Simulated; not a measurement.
**GaC (quartet): one geometry, many settings**

Aim: run GaC (quartet) at one geometry under a spread of methods and options, and see what each costs and gives.

The runs use an electronic-structure code, Gaussian basis; the settings change from run to run.

16 further runs of the same task are left out: 1 for a known fault of the program, 8 that didn't finish, 7 set aside as unsound or not needed.

### 1 What is computed

The geometry is a PBE0/def2-TZVP stationary point (not a proven minimum). No spin-orbit coupling is included. The filled d shell of Ga may be among the frozen orbitals whatever the setting's name suggests; the logs give the count.

2 atoms, charge 0, spin multiplicity 4.

Atoms are counted from 1 here; the program's logs count them from 0.

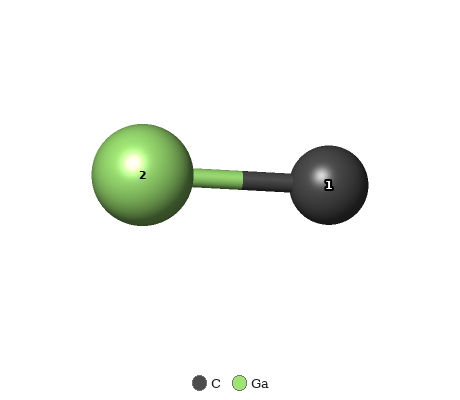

The geometry (carbon dark grey, gallium green); atoms are numbered from 1 in the order of the file.

### 2 HF/def2-SVP

in.yaml reads:

```yaml
crystal:
  periodic: [false, false, false]
  atoms:
    - {symbol: C, position_ang: [0.000000, 0.000000, 0.000000]}
    - {symbol: Ga, position_ang: [0.000000, 0.000000, 2.001600]}
basis:
  gaussian: {orbitals: def2-SVP}
magnetization: {spin_polarized: false, initial_magnetization: 3}
hamiltonian: {xc: hf}
output: {orbitals: {seedname: orbitals}}
```

Run with:

```
dft run in.yaml --threads 1 --pin off --events-out ev --progress --plain --max-ram 2393MiB
```

The log of the run:

```text
Functional definition: HF
  name "HF"
  cite "Fock, Z. Phys. 61, 126 (1930) doi:10.1007/BF01340294"
  parent pbe
  exchange = exact_x
  correlation = 0
463 factors; integrals over basis functions are off by at most 1.1e-3 eV
mean field evaluation 1: about -53352.2485 eV, gradient 7.7e0 eV
mean field evaluation 2: about -53352.2682 eV, gradient 7.8e0 eV
mean field evaluation 4: about -53353.1583 eV, gradient 2.9e0 eV
mean field evaluation 8: about -53353.4126 eV, gradient 9.8e-1 eV
mean field evaluation 16: about -53331.1306 eV, gradient 1.0e2 eV
mean field -53353.44597781 eV, -1960.7029754199 hartree, gradient 7.5e-5 eV, S^2 3.750000; 0 other end points of the search recorded, 0 dependent functions left out
reference -53353.44597781 eV, -1960.7029754199 hartree; 20, 17 occupied and 26, 29 virtual orbitals, 463 factors
Total energy: -53353.44597781 eV, -1960.7029754199 hartree
```

Wall time 0.63 s (1 thread of Arm Neoverse N1, shared host).

### 3 MRCISD+Q(5,4)/def2-SVP

in.yaml: that of step 2 with these lines changed.

```diff
@@ -8,3 +8,2 @@
 magnetization: {spin_polarized: false, initial_magnetization: 3}
-hamiltonian: {xc: hf}
-output: {orbitals: {seedname: orbitals}}
+correlation: {method: fic_mrcisd_q, electrons: outside_noble_gas, active_space: {window: {electrons: 5, orbitals: 4}}}
```

Same command.

The log of the run:

```text
Functional definition: HF
  name "HF"
  cite "Fock, Z. Phys. 61, 126 (1930) doi:10.1007/BF01340294"
  parent pbe
  exchange = exact_x
  correlation = 0
463 factors; integrals over basis functions are off by at most 1.1e-3 eV
mean field evaluation 1: about -53352.2485 eV, gradient 7.7e0 eV
mean field evaluation 2: about -53352.2682 eV, gradient 7.8e0 eV
mean field evaluation 4: about -53353.1583 eV, gradient 2.9e0 eV
mean field evaluation 8: about -53353.4126 eV, gradient 9.8e-1 eV
mean field evaluation 16: about -53353.4460 eV, gradient 1.1e-6 eV
mean field evaluation 32: about -53353.4129 eV, gradient 1.0e0 eV
mean field -53353.44597781 eV, -1960.7029754199 hartree, gradient 2.3e-6 eV, S^2 3.750000; 1 other end points of the search recorded, 0 dependent functions left out
reference -53353.44597781 eV, -1960.7029754199 hartree; 20, 17 occupied and 26, 29 virtual orbitals, 463 factors
state -53353.44597781 eV, -1960.7029754199 hartree
contracted CI cycle   1: correlation 0.00000000 eV, 0.0000000000 hartree, residual 1.34e1 eV
contracted CI cycle   2: correlation -3.19380660 eV, -0.1173702276 hartree, residual 2.21e0 eV
contracted CI cycle   3: correlation -3.33710657 eV, -0.1226364046 hartree, residual 8.64e-1 eV
contracted CI cycle   4: correlation -3.35747137 eV, -0.1233847971 hartree, residual 3.13e-1 eV
contracted CI cycle   5: correlation -3.35998974 eV, -0.1234773453 hartree, residual 1.01e-1 eV
contracted CI cycle   6: correlation -3.36026230 eV, -0.1234873618 hartree, residual 3.18e-2 eV
contracted CI cycle   7: correlation -3.36028848 eV, -0.1234883240 hartree, residual 9.49e-3 eV
contracted CI cycle   8: correlation -3.36029077 eV, -0.1234884081 hartree, residual 3.04e-3 eV
contracted CI cycle   9: correlation -3.36029100 eV, -0.1234884164 hartree, residual 9.85e-4 eV
contracted CI cycle  10: correlation -3.36029102 eV, -0.1234884172 hartree, residual 3.28e-4 eV
state -53353.44597781 eV, -1960.7029754199 hartree; corrected -53357.12356614 eV, -1960.8381242984 hartree
WARN: 1 active orbitals are nearly empty or full. The corrections depend on them more than the energy does, and are more stable in an active space without them
Total energy: -53357.12356614 eV, -1960.8381242984 hartree
```

It took 2.5 s on 1 thread of Arm Neoverse N1, shared host.

From the report: 2 determinants; active occupations 2.00, 1.00, 1.00, 1.00. The report marks this result as in doubt.

### 4 BCCD on ROHF/aug-cc-pVDZ

in.yaml reads:

```yaml
crystal:
  periodic: [false, false, false]
  atoms:
    - {symbol: C, position_ang: [0.000000, 0.000000, 0.000000]}
    - {symbol: Ga, position_ang: [0.000000, 0.000000, 2.001600]}
basis:
  gaussian: {orbitals: aug-cc-pVDZ}
magnetization: {spin_polarized: false, initial_magnetization: 3}
correlation: {method: bccd, electrons: outside_noble_gas, diis_vectors: 4}
```

Launched as before.

The log of the run:

```text
Functional definition: HF
  name "HF"
  cite "Fock, Z. Phys. 61, 126 (1930) doi:10.1007/BF01340294"
  parent pbe
  exchange = exact_x
  correlation = 0
650 factors; integrals over basis functions are off by at most 7.5e-4 eV
mean field evaluation 1: about -53359.1621 eV, gradient 9.5e0 eV
mean field evaluation 2: about -53359.1640 eV, gradient 9.5e0 eV
mean field evaluation 4: about -53360.1322 eV, gradient 3.2e0 eV
mean field evaluation 8: about -53360.4025 eV, gradient 3.0e-1 eV
mean field evaluation 16: about -53360.1301 eV, gradient 3.2e0 eV
mean field evaluation 32: about -53355.4026 eV, gradient 7.1e-1 eV
mean field evaluation 64: about -53356.1722 eV, gradient 1.3e0 eV
mean field -53360.40548336 eV, -1960.9587325315 hartree, gradient 1.6e-6 eV, S^2 3.750000; 1 other end points of the search recorded, 0 dependent functions left out
mean field evaluation 96: about -53360.2518 eV, gradient 1.5e0 eV
15 core orbitals not correlated: weight in the atoms' cores, before any rotation towards them, 0.993 or more for the frozen orbitals, at most 0.006 for the correlated occupied ones
reference -53360.40548336 eV, -1960.9587325315 hartree; 5, 2 occupied and 39, 42 virtual orbitals, 650 factors
second order -2.95873382 eV of doubles, -0.04081545 eV of singles
cycle   1  -3.57729916 eV  change   -5.8e-1 eV  update   8.1e-2
cycle   2  -3.82984901 eV  change   -2.5e-1 eV  update   4.0e-2
cycle   3  -3.86467703 eV  change   -3.5e-2 eV  update   2.4e-2
cycle   4  -3.87083252 eV  change   -6.2e-3 eV  update   1.6e-2
cycle   5  -3.86587398 eV  change    5.0e-3 eV  update   7.4e-3
cycle   6  -3.86173417 eV  change    4.1e-3 eV  update   2.3e-3
cycle   7  -3.86109331 eV  change    6.4e-4 eV  update   7.9e-4
cycle   8  -3.86086810 eV  change    2.3e-4 eV  update   3.5e-4
cycle   9  -3.86078835 eV  change    8.0e-5 eV  update   1.2e-4
cycle  10  -3.86076737 eV  change    2.1e-5 eV  update   5.1e-5
cycle  11  -3.86076257 eV  change    4.8e-6 eV  update   2.3e-5
cycle  12  -3.86075601 eV  change    6.6e-6 eV  update   9.9e-6
cycle  13  -3.86075617 eV  change   -1.6e-7 eV  update   3.4e-6
Total energy: -53364.26623953 eV, -1961.1006127039 hartree
```

Wall time 6 s (1 thread of Arm Neoverse N1, shared host).

From the report: correlation -3.8608 eV; largest double amplitude 0.04.

### 5 MP2 on ROHF/aug-cc-pVDZ

in.yaml: that of step 4 with these lines changed.

```diff
@@ -8,2 +8,2 @@
 magnetization: {spin_polarized: false, initial_magnetization: 3}
-correlation: {method: bccd, electrons: outside_noble_gas, diis_vectors: 4}
+correlation: {method: mp2, electrons: outside_noble_gas}
```

The command is unchanged.

The log of the run:

```text
Functional definition: HF
  name "HF"
  cite "Fock, Z. Phys. 61, 126 (1930) doi:10.1007/BF01340294"
  parent pbe
  exchange = exact_x
  correlation = 0
650 factors; integrals over basis functions are off by at most 7.5e-4 eV
mean field evaluation 1: about -53359.1621 eV, gradient 9.5e0 eV
mean field evaluation 2: about -53359.1640 eV, gradient 9.5e0 eV
mean field evaluation 4: about -53360.1322 eV, gradient 3.2e0 eV
mean field evaluation 8: about -53360.4025 eV, gradient 3.0e-1 eV
mean field evaluation 16: about -53355.8379 eV, gradient 7.2e0 eV
mean field -53360.40548336 eV, -1960.9587325315 hartree, gradient 1.6e-6 eV, S^2 3.750000; 1 other end points of the search recorded, 0 dependent functions left out
mean field evaluation 32: about -53360.4169 eV, gradient 9.4e-1 eV
15 core orbitals not correlated: weight in the atoms' cores, before any rotation towards them, 0.993 or more for the frozen orbitals, at most 0.006 for the correlated occupied ones
reference -53360.40548336 eV, -1960.9587325315 hartree; 5, 2 occupied and 39, 42 virtual orbitals, 650 factors
second order -2.95873382 eV of doubles, -0.04081545 eV of singles
Total energy: -53363.40503263 eV, -1961.0689639340 hartree
```

Wall time 3.6 s (1 thread of Arm Neoverse N1, shared host).

### 6 MP2 on ROHF/aug-cc-pVDZ

in.yaml: that of step 5 with these lines changed.

```diff
@@ -9 +9,3 @@
 correlation: {method: mp2, electrons: outside_noble_gas}
+scf: {lower_state_search: light}
+output: {forces: true}
```

Launched as before.

The log of the run:

```text
Functional definition: HF
  name "HF"
  cite "Fock, Z. Phys. 61, 126 (1930) doi:10.1007/BF01340294"
  parent pbe
  exchange = exact_x
  correlation = 0
650 factors; integrals over basis functions are off by at most 7.5e-4 eV
mean field evaluation 1: about -53359.1621 eV, gradient 9.5e0 eV
mean field evaluation 2: about -53359.1640 eV, gradient 9.5e0 eV
mean field evaluation 4: about -53360.1322 eV, gradient 3.2e0 eV
mean field evaluation 8: about -53360.4025 eV, gradient 3.0e-1 eV
mean field evaluation 16: about -53355.8379 eV, gradient 7.2e0 eV
mean field -53360.40548336 eV, -1960.9587325315 hartree, gradient 1.6e-6 eV, S^2 3.750000; 1 other end points of the search recorded, 0 dependent functions left out
mean field evaluation 32: about -53360.4169 eV, gradient 9.4e-1 eV
15 core orbitals not correlated: weight in the atoms' cores, before any rotation towards them, 0.993 or more for the frozen orbitals, at most 0.006 for the correlated occupied ones
reference -53360.40548336 eV, -1960.9587325315 hartree; 5, 2 occupied and 39, 42 virtual orbitals, 650 factors
second order -2.95873382 eV of doubles, -0.04081545 eV of singles
the calculation of the forces begins
Total energy: -53363.40503263 eV, -1961.0689639340 hartree
Atom 0 at     0.000000     0.000000     0.000000 Å, force     0.000000    -0.000000    -0.698834 eV/Å
Atom 1 at     0.000000     0.000000     2.001600 Å, force    -0.000000     0.000000     0.698834 eV/Å
Dipole moment:     0.000000     0.000000     0.409632 e Å
```

Wall time 5.5 s (1 thread of Arm Neoverse N1, shared host).

### 7 CCSD on UHF/6-31G*

in.yaml reads:

```yaml
crystal:
  periodic: [false, false, false]
  atoms:
    - {symbol: C, position_ang: [0.000000, 0.000000, 0.000000]}
    - {symbol: Ga, position_ang: [0.000000, 0.000000, 2.001600]}
basis:
  gaussian: {orbitals: "6-31G*"}
magnetization: {spin_polarized: true, initial_magnetization: 3}
correlation: {method: ccsd, electrons: all, diis_vectors: 2}
scf: {omitted_lower_state_checks: [cluster_reference]}
output: {forces: true}
```

The command is unchanged.

The log of the run:

```text
Functional definition: HF
  name "HF"
  cite "Fock, Z. Phys. 61, 126 (1930) doi:10.1007/BF01340294"
  parent pbe
  exchange = exact_x
  correlation = 0
these checks for a lower state are left out or cut short: cluster_reference
453 factors; integrals over basis functions are off by at most 5.9e-4 eV
mean field evaluation 1: about -53352.5266 eV, gradient 8.8e0 eV
mean field evaluation 2: about -53352.5544 eV, gradient 8.7e0 eV
mean field evaluation 4: about -53353.4056 eV, gradient 1.8e0 eV
mean field evaluation 8: about -53353.5415 eV, gradient 3.8e-1 eV
mean field evaluation 16: about -53353.5483 eV, gradient 2.3e-6 eV
mean field evaluation 32: about -53353.5462 eV, gradient 1.8e-1 eV
mean field -53353.54829374 eV, -1960.7067354610 hartree, gradient 2.3e-6 eV, S^2 3.757751; 4 other end points of the search recorded, 0 dependent functions left out
reference -53353.54829374 eV, -1960.7067354610 hartree; 20, 17 occupied and 30, 33 virtual orbitals, 453 factors
second order -9.59414242 eV of doubles, -0.00000000 eV of singles
cycle   1  -8.95657409 eV  change    6.4e-1 eV  update   1.0e-1
cycle   2  -9.44600128 eV  change   -4.9e-1 eV  update   4.4e-2
cycle   3  -9.53661269 eV  change   -9.1e-2 eV  update   2.9e-2
cycle   4  -9.54851848 eV  change   -1.2e-2 eV  update   1.5e-2
cycle   5  -9.55985985 eV  change   -1.1e-2 eV  update   9.3e-3
cycle   6  -9.56583484 eV  change   -6.0e-3 eV  update   3.9e-3
cycle   7  -9.56297916 eV  change    2.9e-3 eV  update   1.7e-3
cycle   8  -9.56385557 eV  change   -8.8e-4 eV  update   9.3e-4
cycle   9  -9.56287404 eV  change    9.8e-4 eV  update   5.2e-4
cycle  10  -9.56281626 eV  change    5.8e-5 eV  update   3.4e-4
cycle  11  -9.56214628 eV  change    6.7e-4 eV  update   2.2e-4
cycle  12  -9.56214873 eV  change   -2.4e-6 eV  update   1.4e-4
cycle  13  -9.56199051 eV  change    1.6e-4 eV  update   9.4e-5
cycle  14  -9.56192712 eV  change    6.3e-5 eV  update   6.5e-5
cycle  15  -9.56185015 eV  change    7.7e-5 eV  update   3.4e-5
cycle  16  -9.56186744 eV  change   -1.7e-5 eV  update   2.0e-5
cycle  17  -9.56185028 eV  change    1.7e-5 eV  update   1.2e-5
cycle  18  -9.56185630 eV  change   -6.0e-6 eV  update   7.3e-6
cycle  19  -9.56185761 eV  change   -1.3e-6 eV  update   5.3e-6
cycle  20  -9.56186623 eV  change   -8.6e-6 eV  update   3.3e-6
cycle  21  -9.56186708 eV  change   -8.6e-7 eV  update   2.3e-6
cycle  22  -9.56187051 eV  change   -3.4e-6 eV  update   1.6e-6
cycle  23  -9.56187169 eV  change   -1.2e-6 eV  update   9.9e-7
cycle  24  -9.56187274 eV  change   -1.1e-6 eV  update   5.8e-7
cycle  25  -9.56187234 eV  change    4.0e-7 eV  update   3.4e-7
the calculation of the forces begins
Total energy: -53363.11016608 eV, -1961.0581277882 hartree
Atom 0 at     0.000000     0.000000     0.000000 Å, force     0.000000     0.000000     0.036922 eV/Å
Atom 1 at     0.000000     0.000000     2.001600 Å, force    -0.000000    -0.000000    -0.036921 eV/Å
Dipole moment:    -0.000000    -0.000000     0.307604 e Å
Checks for a lower state left out: cluster_reference
```

Wall time 42 s (1 thread of Arm Neoverse N1, shared host).

From the report: ⟨S²⟩ of the determinant 3.758 (pure quartet: 3.75); correlation -9.5619 eV; T1 0.021; largest double amplitude 0.06.

[end of part 1 of 2]
